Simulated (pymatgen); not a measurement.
# What a change of the lattice constants does to the lines of PI₃

PI₃, hexagonal, space group P6₃ (No. 173), a = 7.275 Å and c = 7.639 Å (computed by DFT). Kinematic patterns for Cu Kα₁ radiation (1.5406 Å), computed for this cell and for copies with all axes scaled by −1.0 % and +2.0 %.

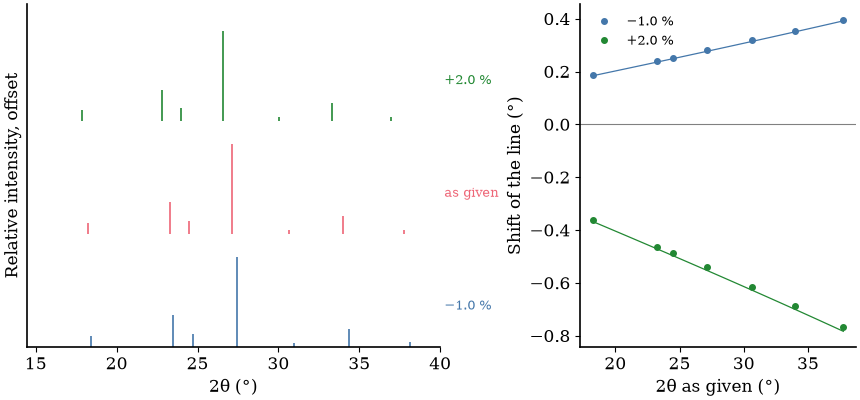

When every axis grows by 2.0 %, (101) at 18.24° moves by −0.36° and (210) at 37.75° by −0.77°. Differentiating Bragg's law gives Δ(2θ) = −2 tan θ · Δd/d (the curves on the right), so the same strain shifts lines at high angles most. That's why lattice constants are best taken from them. The run says nothing on whether this crystal structure is the stable one.

What the underlying runs cost (pymatgen, X-ray powder pattern, PI3): 3 runs, 1.4 to 1.5 s each, on 1 thread of Arm Neoverse V1, shared host.
